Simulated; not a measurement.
# The self-interstitial Al_i (6-fold void) in AlN (F-43m) at charge +1

One charge state (+1) of a self-interstitial in AlN (F-43m), run in a cell of 54 host atoms with 1 Al put in.

Calculated with an electronic-structure code; plane-wave PAW DFT, r2SCAN and PBEsol; relaxation and single points of a defect supercell at fixed charge in a uniform background.

## (1) Set-up

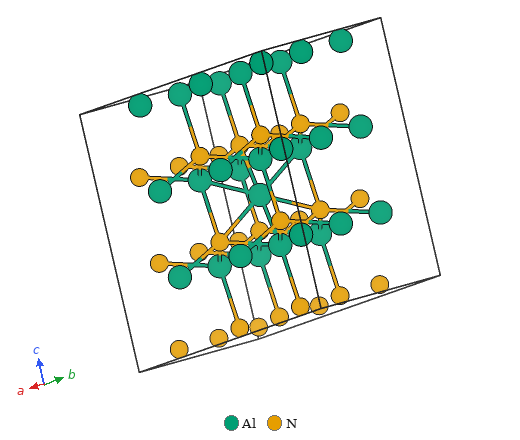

The cell as given, slightly off an axis (aluminium teal, nitrogen orange). Bonds to atoms that aren't drawn are left out.

The cell holds 55 atoms: 28 Al and 27 N. Its edges and angles: a = 9.269 Å, b = 9.269 Å, c = 9.269 Å, α = 60.0°, β = 60.0°, γ = 60.0°. It derives from AlN (space group F-43m). Nearest the centre at fractional (0.875, 0.208, 0.208): Al55 at 0.00 Å, N2 at 1.81 Å, Al3 at 1.81 Å, Al7 at 1.81 Å, N44 at 1.81 Å, N40 at 1.81 Å, Al45 at 1.81 Å, N38 at 2.84 Å. The cell carries charge +1.

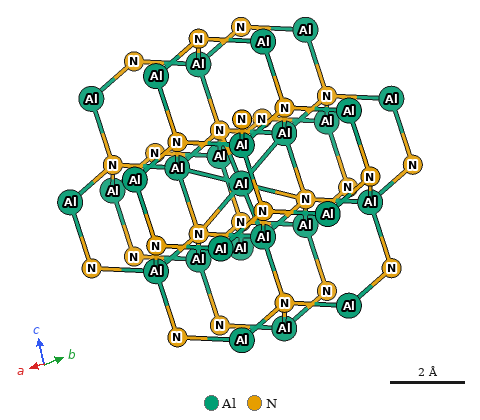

The atoms within 5 Å of the centre.

As a file:

```xyz
55
Lattice="0.0000 6.5542 6.5542 6.5542 0.0000 6.5542 6.5542 6.5542 0.0000" Properties=species:S:1:pos:R:3 pbc="T T T"
Al    0.0000    0.0000    0.0000
N     1.0924    1.0924    1.0924
Al    2.1847    2.1847    0.0000
N     3.2771    3.2771    1.0924
Al    4.3695    4.3695    0.0000
N     5.4618    5.4618    1.0924
Al    2.1847    0.0000    2.1847
N     3.2771    1.0924    3.2771
Al    4.3695    2.1847    2.1847
N     5.4618    3.2771    3.2771
Al    6.5542    4.3695    2.1847
N     7.6466    5.4618    3.2771
Al    4.3695    0.0000    4.3695
N     5.4618    1.0924    5.4618
Al    6.5542    2.1847    4.3695
N     7.6466    3.2771    5.4618
Al    8.7389    4.3695    4.3695
N     9.8313    5.4618    5.4618
Al    0.0000    2.1847    2.1847
N     1.0924    3.2771    3.2771
Al    2.1847    4.3695    2.1847
N     3.2771    5.4618    3.2771
Al    4.3695    6.5542    2.1847
N     5.4618    7.6466    3.2771
Al    2.1847    2.1847    4.3695
N     3.2771    3.2771    5.4618
Al    4.3695    4.3695    4.3695
N     5.4618    5.4618    5.4618
Al    6.5542    6.5542    4.3695
N     7.6466    7.6466    5.4618
Al    4.3695    2.1847    6.5542
N     5.4618    3.2771    7.6466
Al    6.5542    4.3695    6.5542
N     7.6466    5.4618    7.6466
Al    8.7389    6.5542    6.5542
N     9.8313    7.6466    7.6466
Al    0.0000    4.3695    4.3695
N     1.0924    5.4618    5.4618
Al    2.1847    6.5542    4.3695
N     3.2771    7.6466    5.4618
Al    4.3695    8.7389    4.3695
N     5.4618    9.8313    5.4618
Al    2.1847    4.3695    6.5542
N     3.2771    5.4618    7.6466
Al    4.3695    6.5542    6.5542
N     5.4618    7.6466    7.6466
Al    6.5542    8.7389    6.5542
N     7.6466    9.8313    7.6466
Al    4.3695    4.3695    8.7389
N     5.4618    5.4618    9.8313
Al    6.5542    6.5542    8.7389
N     7.6466    7.6466    9.8313
Al    8.7389    8.7389    8.7389
N     9.8313    9.8313    9.8313
Al    2.7309    7.1004    7.1004
```

Known beforehand: the electronic dielectric constant, 4.64, and the static one, 8.51, computed on the host (DFPT, PBEsol, on the r2SCAN cell), and a cell off the functional's own equilibrium shifts the ionic part.

The cell's shortest repeat is 9.3 Å.

## (2) Relaxation, r2SCAN

Each atom starts 0.05 Å or so off its site in a random direction: a symmetric start keeps its symmetry, and would miss off-centre moves and Jahn–Teller distortions. Forces are taken at one point at (¼, ¼, ¼). The cell holds 1 electron fewer than the neutral one, with a uniform background that keeps it neutral on the whole.

File qp1.relax/input.yaml:

```yaml
crystal:
  lattice:
    - [0.0, 2.18472995, 2.18472995]
    - [2.18472995, 0.0, 2.18472995]
    - [2.18472995, 2.18472995, 0.0]
  atoms:
    - { symbol: Al, position: [0.0, 0.0, 0.0] }
    - { symbol: "N", position: [0.25, 0.25, 0.25] }
  supercell: [3, 3, 3]
  defects:
    - { interstitial: { symbol: Al, position: [0.875, 0.208333, 0.208333] } }
total_charge: 1
basis:
  ecutwfc: 500
  xc_grid: 2
hamiltonian:
  xc: r2scan
  pseudopotentials: { kind: paw, paw: { folder: soft_1 } }
kpoints:
  mp_grid: { grid: [1, 1, 1], shift: [0.25, 0.25, 0.25] }
scf:
  occupations: { method: fixed }
  max_iter: 100
output:
  forces: true
  charged_corrections: { epsilon: 4.64, static_epsilon: 8.51 }
relax:
  f_tol: 0.02
  max_steps: 80
  random_displacement: { amplitude: 0.05, seed: 7006 }
checkpoint:
  write: "../qp1.relax.run"
  compress: false
  write_wavefunctions: true
  write_every: 100000
```

Run with:

```
dft run input.yaml --threads 4 --pin off --max-ram 7536MiB --backend cpu --events-out ev --progress --plain --runs-dir out
```

Numbers of over 12 decimals in the logs are rounded to 6 here.

The program printed:

```text
[... repeated set-up lines and file paths are left out, and long positions are rounded to six places ...]
Engine: dft, aarch64-unknown-linux-gnu
Pseudopotentials: kind: paw
Pseudopotential: Al, paw, valence charge 3, recommended cutoff 500 eV (meta_gga), soft_1/Al.paw
Pseudopotential: N, paw, valence charge 5, recommended cutoff 500 eV (meta_gga), soft_1/N.paw
Functional definition: r2SCAN
  parameter k0 = 0.174
  parameter k1 = 0.065
  parameter a1 = 4.9479
  exchange = r2scan_x(k0 = k0, k1 = k1, a1 = a1)
  correlation = r2scan_c
Crystal: 55 atoms, lattice volume = 563.102 Å³
Basis set: ecut = 500 eV, 14331 PW (Γ), exchange–correlation on 144×144×144 points (8 copies of the dense FFT grid, shifted against one another)
Bands: 164, of which v1, the nominal top of the filled ones, is band 109 counted from 1 (108 counted from 0)
Symmetry: 1 space group operations
k-points: 1
Non-local potential: Al, projectors of the file, l = 0: 2, l = 1: 2, l = 2: 1
Non-local potential: N, projectors of the file, l = 0: 2, l = 1: 2, l = 2: 1
PAW form: soft (Blöchl's): semilocal exchange-correlation on the pseudo side does not see the compensation charge
PAW frozen core: Al, regenerated for the run's functional (the file was generated under x = pbe(κ = 0.804, μ = 0.219515), c = pbe(β = 0.066725))
PAW frozen core: N, regenerated for the run's functional (the file was generated under x = pbe(κ = 0.804, μ = 0.219515), c = pbe(β = 0.066725))
PAW one-centre angular grid: Al, 302 points (default); XC on 160 Gauss nodes
PAW one-centre angular grid: N, 302 points (default); XC on 160 Gauss nodes
Initial density: superposition of atomic densities (chi_scale 0.1, normalization cell, long waves kept (reshape's long-wave potential 0.14 eV rms))
Initial wavefunctions: pseudopotential atomic-orbital guess
Functional: x = r2scan, c = r2scan; τ floored in thin density (d = 2e-4 eV/Å³)
SCF iter   1: F=—  HF=-25628.805533 eV  |F-HF|=—  |Δ(HF+E_count)|=         —  Δρ=1.40e-1  dr2=1.39e2  dr2_τ=1.54e1  ethr=3.10e-3  ⟨swp⟩=5.0  Hψ=573  notcnv=0  defer=52
preconditioner: auto → Resta (q_TF=auto, 2.329 Å⁻¹)  ε∞=3.3  [insulator: Δε(μ)=2.123 eV  Ē_g=15.276 eV  n_scr=112 (ndim 8)  ℏωp=23.1 eV  f_vac=0.000  ε∞_Penn≈3.3]
SCF iter   2: F=—  HF=-25594.100809 eV  |F-HF|=—  |Δ(HF+E_count)|=    3.47e1  Δρ=4.87e-2  dr2=1.02e1  dr2_τ=2.98e0  ethr=3.10e-3  ⟨swp⟩=3.0  Hψ=323  notcnv=0  defer=52
SCF iter   3: F=—  HF=-25596.228522 eV  |F-HF|=—  |Δ(HF+E_count)|=    2.13e0  Δρ=2.43e-2  dr2=2.22e0  dr2_τ=1.24e-1  ethr=3.10e-3  ⟨swp⟩=2.0  Hψ=199  notcnv=0  defer=52
SCF iter   4: F=—  HF=-25596.490710 eV  |F-HF|=—  |Δ(HF+E_count)|=   2.62e-1  Δρ=3.04e-3  dr2=3.99e-2  dr2_τ=6.86e-3  ethr=1.02e-3  ⟨swp⟩=3.0  Hψ=283  notcnv=0  defer=52
SCF iter   5: F=—  HF=-25596.495059 eV  |F-HF|=—  |Δ(HF+E_count)|=   4.35e-3  Δρ=1.00e-3  dr2=4.92e-3  dr2_τ=8.55e-4  ethr=1.83e-5  ⟨swp⟩=3.0  Hψ=228  notcnv=0  defer=53
SCF iter   6: F=—  HF=-25596.494948 eV  |F-HF|=—  |Δ(HF+E_count)|=   1.11e-4  Δρ=3.52e-4  dr2=6.05e-4  dr2_τ=8.24e-5  ethr=2.26e-6  ⟨swp⟩=2.0  Hψ=275  notcnv=0  defer=53
SCF iter   7: F=—  HF=-25596.495058 eV  |F-HF|=—  |Δ(HF+E_count)|=   1.10e-4  Δρ=7.82e-5  dr2=3.42e-5  dr2_τ=2.60e-6  ethr=2.78e-7  ⟨swp⟩=2.0  Hψ=226  notcnv=0  defer=53
SCF iter   8: F=-25596.495064 eV  HF=-25596.495068 eV  |F-HF|=3.86e-6  |Δ(HF+E_count)|=   9.62e-6  Δρ=3.30e-5  dr2=5.83e-6  dr2_τ=9.40e-7  ethr=4.59e-9  ⟨swp⟩=4.0  Hψ=468  notcnv=0
SCF 1 converged in 8 iterations: F = -25596.495064 eV  dr2 = 5.83e-6
  greatest PAW one-centre occupation: 0.809 electrons in one spin orbital (limit 2), on the N atom at site 39 (counted from 0), in its partial waves of l = 0
relax step   1: F+E_penalty+E_count = -25596.49506392 eV  Δ(F+E_penalty+E_count) = +0.000e0 eV  max|allowed force component| = 1.412e1 eV/Å  Δτ_max = 0.0000 Å  (8 SCF iters, dr2 threshold 1.00e-5 eV, accepted)
[... the SCF cycles and remarks between the steps are left out from here to the last step ...]
relax step   2: F+E_penalty+E_count = -25603.56848011 eV  Δ(F+E_penalty+E_count) = -7.073e0 eV  max|allowed force component| = 5.856e0 eV/Å  Δτ_max = 0.1968 Å  (6 SCF iters, dr2 threshold 1.00e-4 eV, accepted)
relax step   3: F+E_penalty+E_count = -25605.68063199 eV  Δ(F+E_penalty+E_count) = -2.112e0 eV  max|allowed force component| = 1.928e0 eV/Å  Δτ_max = 0.1927 Å  (6 SCF iters, dr2 threshold 1.00e-4 eV, accepted)
relax step   4: F+E_penalty+E_count = -25606.16283465 eV  Δ(F+E_penalty+E_count) = -4.822e-1 eV  max|allowed force component| = 7.823e-1 eV/Å  Δτ_max = 0.2000 Å  (5 SCF iters, dr2 threshold 1.00e-4 eV, accepted)
relax step   5: F+E_penalty+E_count = -25606.56333112 eV  Δ(F+E_penalty+E_count) = -4.005e-1 eV  max|allowed force component| = 6.746e-1 eV/Å  Δτ_max = 0.1912 Å  (5 SCF iters, dr2 threshold 6.64e-5 eV, accepted)
relax step   6: F+E_penalty+E_count = -25607.00110540 eV  Δ(F+E_penalty+E_count) = -4.378e-1 eV  max|allowed force component| = 7.176e-1 eV/Å  Δτ_max = 0.1952 Å  (5 SCF iters, dr2 threshold 7.49e-5 eV, accepted)
relax step   7: F+E_penalty+E_count = -25607.18196041 eV  Δ(F+E_penalty+E_count) = -1.809e-1 eV  max|allowed force component| = 9.350e-1 eV/Å  Δτ_max = 0.1938 Å  (5 SCF iters, dr2 threshold 1.00e-4 eV, accepted)
relax step   8: F+E_penalty+E_count = -25606.92691607 eV  Δ(F+E_penalty+E_count) = +2.550e-1 eV  max|allowed force component| = 1.087e0 eV/Å  Δτ_max = 0.1984 Å  (6 SCF iters, dr2 threshold 1.00e-4 eV, rejected (line search))
relax step   9: F+E_penalty+E_count = -25607.28124060 eV  Δ(F+E_penalty+E_count) = -9.928e-2 eV  max|allowed force component| = 3.310e-1 eV/Å  Δτ_max = 0.0953 Å  (8 SCF iters, accepted)
relax step  10: F+E_penalty+E_count = -25607.30184519 eV  Δ(F+E_penalty+E_count) = -2.060e-2 eV  max|allowed force component| = 1.349e-1 eV/Å  Δτ_max = 0.0252 Å  (5 SCF iters, dr2 threshold 1.37e-5 eV, accepted)
relax step  11: F+E_penalty+E_count = -25607.30696352 eV  Δ(F+E_penalty+E_count) = -5.118e-3 eV  max|allowed force component| = 6.596e-2 eV/Å  Δτ_max = 0.0105 Å  (5 SCF iters, dr2 threshold 2.28e-6 eV, accepted)
relax step  12: F+E_penalty+E_count = -25607.30772762 eV  Δ(F+E_penalty+E_count) = -7.641e-4 eV  max|allowed force component| = 9.041e-3 eV/Å  Δτ_max = 0.0031 Å  (5 SCF iters, dr2 threshold 7.23e-7 eV, accepted)
iter 1 solved again at ethr=2.84e-11 eV; its pass at ethr=3.10e-3 eV (dr2=6.20e-8 eV) is discarded
SCF iter   1: F=—  HF=-25607.307728 eV  |F-HF|=—  |Δ(HF+E_count)|=         —  Δρ=3.23e-6  dr2=6.19e-8  dr2_τ=8.74e-9  ethr=2.84e-11  ⟨swp⟩=1.0  Hψ=386  notcnv=0  defer=46
SCF iter   2: F=-25607.307728 eV  HF=-25607.307728 eV  |F-HF|=3.23e-9  |Δ(HF+E_count)|=   4.08e-9  Δρ=1.15e-6  dr2=7.91e-9  dr2_τ=1.40e-9  ethr=2.84e-11  ⟨swp⟩=3.0  Hψ=386  notcnv=0
SCF 13 converged in 2 iterations: F = -25607.307728 eV  dr2 = 7.91e-9
relax step  13: F+E_penalty+E_count = -25607.30772765 eV  Δ(F+E_penalty+E_count) = -2.679e-8 eV  max|allowed force component| = 9.046e-3 eV/Å  Δτ_max = 0.0000 Å  (2 SCF iters, accepted)
NSCF: frozen V_eff on 1 k-points
the band table was solved once a step of the walk had ended and its energy, with any forces and stress, was formed, with the checks that follow a solve (956 applications of the Hamiltonian). They found nothing against the state; [...]
iter 1 solved again at ethr=3.62e-12 eV; its pass at ethr=3.10e-3 eV (dr2=7.90e-9 eV) is discarded
SCF iter   1: F=—  HF=-25607.307728 eV  |F-HF|=—  |Δ(HF+E_count)|=         —  Δρ=1.15e-6  dr2=7.90e-9  dr2_τ=1.39e-9  ethr=3.62e-12  ⟨swp⟩=1.0  Hψ=457  notcnv=0
SCF iter   2: F=-25607.307728 eV  HF=-25607.307728 eV  |F-HF|=1.49e-9  |Δ(HF+E_count)|=   2.67e-9  Δρ=7.35e-7  dr2=3.25e-9  dr2_τ=7.60e-11  ethr=3.62e-12  ⟨swp⟩=2.0  Hψ=277  notcnv=0
SCF 14 converged in 2 iterations: F = -25607.307728 eV  dr2 = 3.25e-9
NSCF: frozen V_eff on 1 k-points
the band table was solved once a step of the walk had ended and its energy, with any forces and stress, was formed, with the checks that follow a solve (626 applications of the Hamiltonian). They found nothing against the state; [...]
SCF converged after 2 iterations
Free energy (F): -25607.307728 eV
Harris-Foulkes:  -25607.307728 eV  (|F-HF|=1.49e-9)
Internal energy: -25607.307728 eV  (E = F + TS)
E sigma→0 (E₀):  -25607.307728 eV
Fermi energy:    10.929545 eV
--- Per-component energies (eV) ---
  E_band       = 365.543986
  E_kinetic    = 4302.374353
  E_local      = -5660.136467  (includes V_loc(G=0)·N_el)
  E_nonlocal   = 1187.594237
  E_hartree    = 2123.350158
  E_xc         = -2633.581908
  E_vxc        = -3211.902327  (∫ρ·V_xc dr)
  E_paw        = -16811.679790  (= ΣΔE_a)
  E_vpaw       = -669.962470  (= ΣTr[D̂ρ^β])
  E_aug_tail   = -0.000170  (compensation charges beyond the density's cutoff)
  E_vtau       = 170.876422  (kinetic-family band-sum trace: ∫τ·v_τ [+ j·A + Jᵃ·Aᵃ] dr)
  E_ewald      = -8112.746864
  E_core_change = -2.481276  (= ΣΔE_core)
  E_smearing   = -0.000000  (= −TS)
  E_closure    = 0.000000  (closes the sum)
  E_deformation_potential = 17.640266  (in the stress; not in F)
  Σ components = -25607.307728   (vs F -25607.307728, Δ=0.00e0)
--- Forces (eV/Å), atoms counted from 1 ---
  atom   1  Al     0.00568008    -0.00248211    -0.00344954
  atom   2  N     -0.00660142     0.00582598     0.00517124
  atom   3  Al    -0.00251231    -0.00579190    -0.00030736
  [... 3 atoms left out ...]
  atom   7  Al    -0.00332371    -0.00404682    -0.00862335
  [... 30 atoms left out ...]
  atom  38  N      0.00005667     0.00159554     0.00092531
  atom  39  Al    -0.00405910    -0.00259381     0.00471257
  atom  40  N      0.00408059     0.00539854    -0.00571747
  [... 3 atoms left out ...]
  atom  44  N      0.00593119    -0.00669853     0.00646463
  atom  45  Al    -0.00711125    -0.00651406    -0.00422137
  [... 9 atoms left out ...]
  atom  55  Al    -0.00088292    -0.00117279     0.00156164
  max |Σ_I F_I| component: 3.12e-2 eV/Å
--- Charged-cell corrections in eV (Makov–Payne, q = +1.000 e, ε = 8.510) ---
  F (periodic)     = -25607.307728  (uncorrected; the corrections below are reported, never added to it)
  E_corr1          = +0.295917  (monopole, q²α_M/2εL)
  F Makov-Payne    = -25607.011811  (F + E_corr1; no measured alignment; for a localised charge, not one spread in a band: unchecked)
  no potential alignment in this run, which stands beside a crystal: run the host's input off dft write-host-input, and read the two finished runs by dft place-levels (neither reads a slab, a wire or a sheet, whose cell leaves a vacuum)
--- Band table (eV) ---
  k-point 0: bands = ["-9.0925", "-8.2781", "-7.8443", "-7.8437", [... 156 left out ...] "18.6934", "18.7792", "18.7794", "18.8581"]
--- Relaxed structure (13 steps of the walk, 12 accepted, 0 SCFs on fresh bases) ---
  F+E_penalty+E_count = -25607.30772765 eV   max|allowed force component| = 9.046e-3 eV/Å
  atoms:
    - { symbol: Al, position: [0.019740, -0.016443, -0.015202] }
    - { symbol: N, position: [0.084894, 0.075395, 0.076628] }
    - { symbol: Al, position: [0.013811, -0.000743, 0.346721] }
    [... 3 atoms left out ...]
    - { symbol: Al, position: [0.013820, 0.345467, 0.000523] }
    [... 30 atoms left out ...]
    - { symbol: N, position: [0.756957, 0.088612, 0.089839] }
    - { symbol: Al, position: [0.651919, -0.016446, 0.352612] }
    - { symbol: N, position: [0.743745, 0.075378, 0.417784] }
    [... 3 atoms left out ...]
    - { symbol: N, position: [0.743746, 0.416534, 0.076615] }
    - { symbol: Al, position: [0.667683, 0.345450, 0.346704] }
    [... 9 atoms left out ...]
    - { symbol: Al, position: [0.839729, 0.171377, 0.172621] }
```

Elapsed: 92 s, on 4 threads of Arm Neoverse V1, shared host; peak memory 1.2 GiB.

Relaxation path:

```csv
step,energy less that of the first step (eV),largest force component (eV/Å)
1,0.0000,14.1211
2,-7.0734,5.8560
3,-9.1856,1.9282
4,-9.6678,0.7823
5,-10.0683,0.6746
6,-10.5060,0.7176
7,-10.6869,0.9350
8,-10.4319,1.0869
9,-10.7862,0.3310
10,-10.8068,0.1349
11,-10.8119,0.0660
12,-10.8127,0.0090
13,-10.8127,0.0090
```

Relaxation step 8 was tried and not accepted.

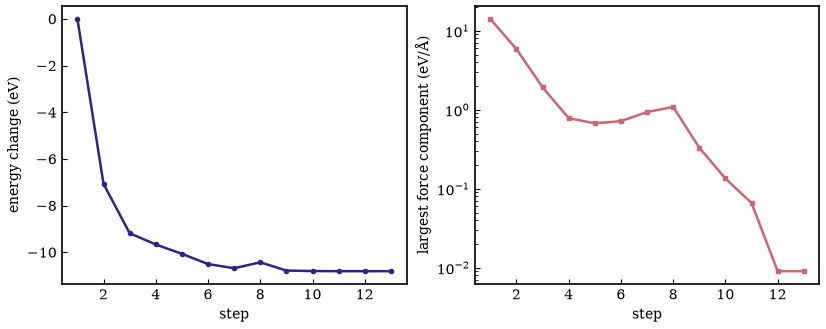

Energy and largest force along the relaxation.

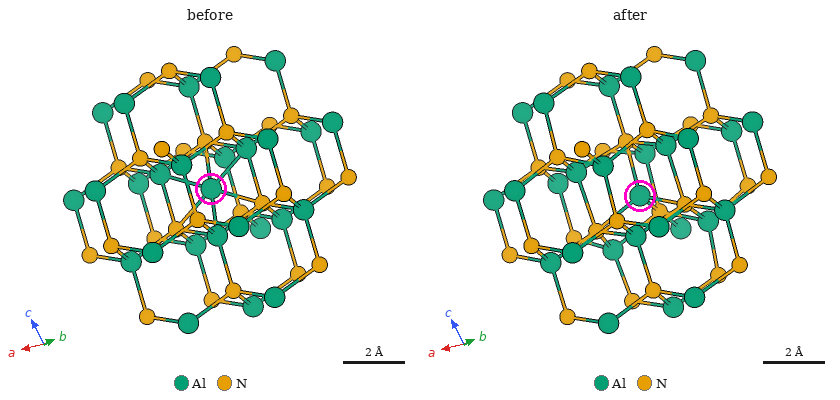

Before and after: the atoms that start within 5 Å of the centre. Al55, which moves most, is ringed if it is among them.

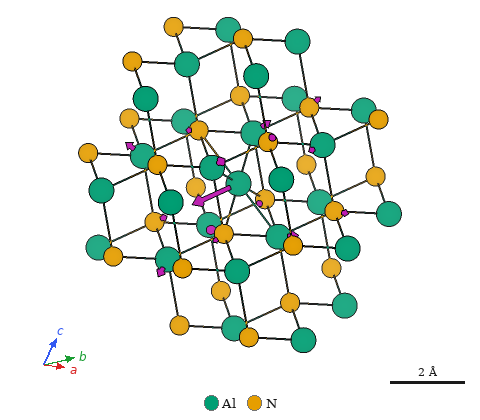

Displacements in the relaxation from the typed sites near the centre, exaggerated, the mean shift taken out; the longest in the cell stands for 0.82 Å.

The atoms that moved most (Å, from the sites as typed, ahead of the random displacement, the mean shift of all atoms taken out):

```csv
atom,dx,dy,dz,length
Al55,-0.473,-0.473,-0.473,0.820
Al45,0.170,0.086,0.086,0.209
Al7,0.086,0.086,0.170,0.209
Al3,0.086,0.170,0.086,0.209
Al43,0.022,-0.204,0.022,0.207
Al39,0.022,0.022,-0.204,0.207
Al1,-0.204,0.022,0.022,0.206
N38,0.080,0.080,0.080,0.139
```

The largest force component ends at 0.0090 eV/Å, within the tolerance of 0.02 eV/Å. The energy fell by 10.81 eV, counted from the randomly displaced start.

Neighbours of Al55 at the end:

```csv
atom,distance (Å)
N44,1.869
N40,1.870
N2,1.870
N38,1.879
Al45,2.282
Al7,2.282
Al3,2.282
Al39,2.463
Al1,2.463
Al43,2.463
```

(Continued in part 2 of 2.)

[Logs are printed without paths, hosts, clocks, repeated set-up lines and the standing remarks that a program may print on its own settings, such as how far it seeks lower states.]

[Hosts, paths, dates, database ids (printed as entryN), source tags and the programs' standing remarks are cut or masked in the printed files.]

[A defect's name tells the site on which it was built; relaxed atoms can leave that site.]

[For some hosts the program warned that the k-mesh of the response run may be too coarse for force constants and the static dielectric constant; such warnings are not shown here.]
